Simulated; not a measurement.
# MgS: the best doping with electrons

Niningerite (MgS) in the cubic space group Fm3̄m; a = 5.203 Å, at 300 K. The bands were computed in Quantum ESPRESSO with PBEsol on 18 × 18 × 18 k-points. The Boltzmann equation is solved for rigid bands with a constant relaxation time τ.

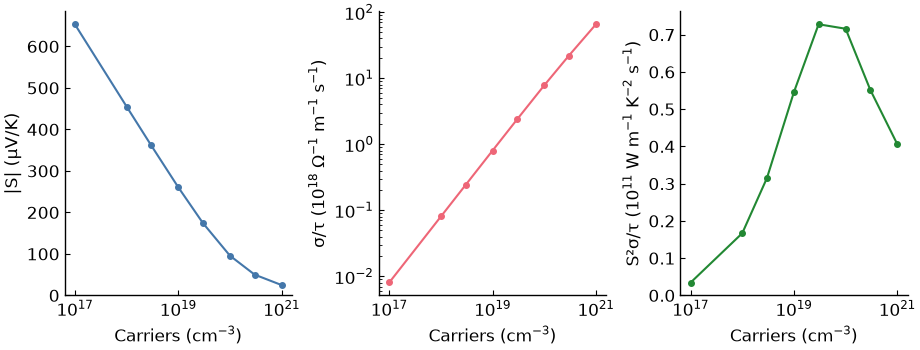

|S| falls with doping while the conductivity rises, so their combination S²σ has a best doping. Of the dopings shown, 3 × 10¹⁹ cm⁻³ gives the largest S²σ/τ, 7.28 × 10¹⁰ W m⁻¹ K⁻² s⁻¹, with |S| = 174 µV/K. To turn this into a power factor one needs τ, which these bands don't give: with τ = 10 fs it would be 7.3 µW cm⁻¹ K⁻². Whether the crystal can be doped that far is another question.

Wall times in the study that this comes from, which may hold more runs than are used here (MgS, 2 atoms), on shared hosts:

| program | run | level | k-mesh | cutoff | dense mesh | hardware | runs | wall time |
| --- | --- | --- | --- | --- | --- | --- | --- | --- |
| Quantum ESPRESSO's pw.x | SCF | PBEsol | 6×6×6 | 84 Ry | – | 4 MPI ranks of Arm Neoverse V1 | 7 | 3.4 to 6.6 s each |
| Quantum ESPRESSO's pw.x | SCF | PBEsol | 8×8×8 | 84 Ry | – | 4 MPI ranks of Arm Neoverse V1 | 1 | 7 s |
| Quantum ESPRESSO's pw.x | states at fixed density | PBEsol | 22×22×22 | 84 Ry | 22×22×22 | 4 MPI ranks of Arm Neoverse V1 | 1 | 51 s |
| Quantum ESPRESSO's pw.x | bands at fixed density | PBEsol | – | 84 Ry | – | 4 MPI ranks of Arm Neoverse V1 | 7 | 1.3 to 24 s each |
| Quantum ESPRESSO's ph.x | phonons by linear response | PBEsol | 8×8×8 | 84 Ry | – | 4 MPI ranks of Arm Neoverse V1 | 1 | 1.8 min |
| Quantum ESPRESSO's dynmat.x | zone-centre modes, IR and Raman | PBEsol | 8×8×8 | 84 Ry | – | 1 thread of Arm Neoverse V1 | 2 | 0.45 s each |
| Quantum ESPRESSO's pw.x | SCF | PBEsol, spin-orbit | 8×8×8 | 84 Ry | – | 4 MPI ranks of Arm Neoverse V1 | 1 | 24 s |
| Quantum ESPRESSO's pw.x | states at fixed density | PBEsol, spin-orbit | 16×16×16 | 84 Ry | 16×16×16 | 4 MPI ranks of Arm Neoverse V1 | 1 | 1.7 min |
| Quantum ESPRESSO's pw.x | bands at fixed density | PBEsol, spin-orbit | – | 84 Ry | – | 4 MPI ranks of Arm Neoverse V1 | 1 | 1.8 min |
| Quantum ESPRESSO's pw.x | SCF | PBEsol | 8×8×8 | 45 Ry | – | 4 MPI ranks of Arm Neoverse V1 | 1 | 3.5 s |
| Quantum ESPRESSO's pw.x | states at fixed density | PBEsol | 18×18×18 | 45 Ry | 18×18×18 | 4 MPI ranks of Arm Neoverse V1 | 1 | 12 s |
| Quantum ESPRESSO's pw.x | bands at fixed density | PBEsol | – | 45 Ry | – | 4 MPI ranks of Arm Neoverse V1 | 1 | 11 s |

Each time is that of one step. Some steps read the files of earlier runs, which need not all be listed here.

[This study's Quantum ESPRESSO runs used version 7.5.]
